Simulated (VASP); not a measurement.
# Band structure of MgAu

MgAu (space group Pm3̄m, No. 221), with a = 3.259 Å. The plot shows bands calculated in VASP with the PBEsol functional and spin–orbit coupling (10 × 10 × 10 k-points). Zero is the Fermi level.

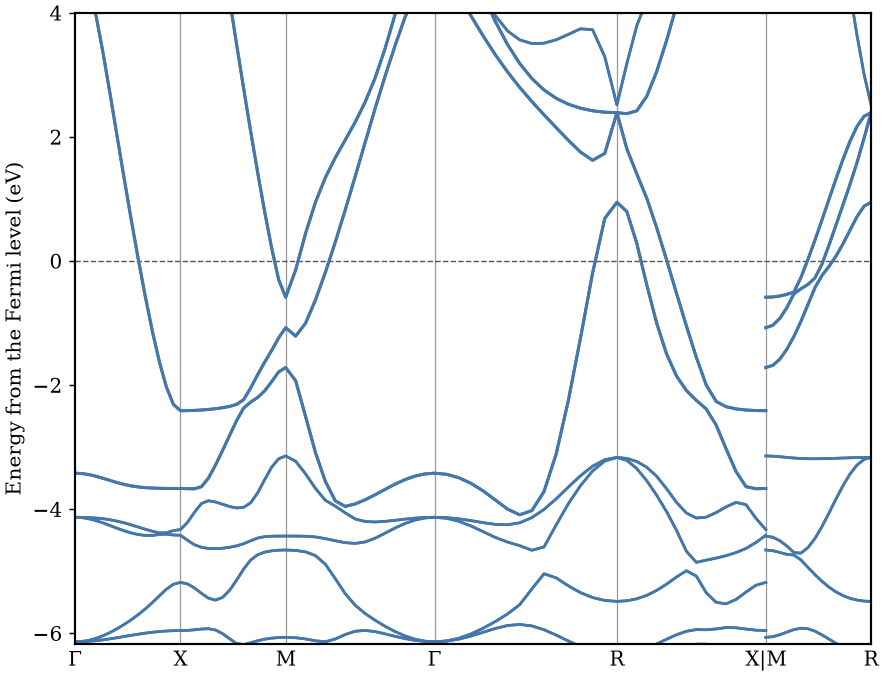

There is no gap: three bands pass through the Fermi level on the path, each holding both spins. The lowest of them runs from −4.09 eV between Γ and R (about 47 % of the way from Γ) to 0.95 eV at R. Another, higher up, runs from −2.41 eV at X to 4.61 eV at Γ.

The run (VASP, SCF and bands, PBEsol, spin-orbit, MgAu, 2 atoms, k-mesh 10×10×10, cutoff 400 eV) took 22 s on 2 MPI ranks of Intel Xeon 6975P-C (Granite Rapids), shared host.
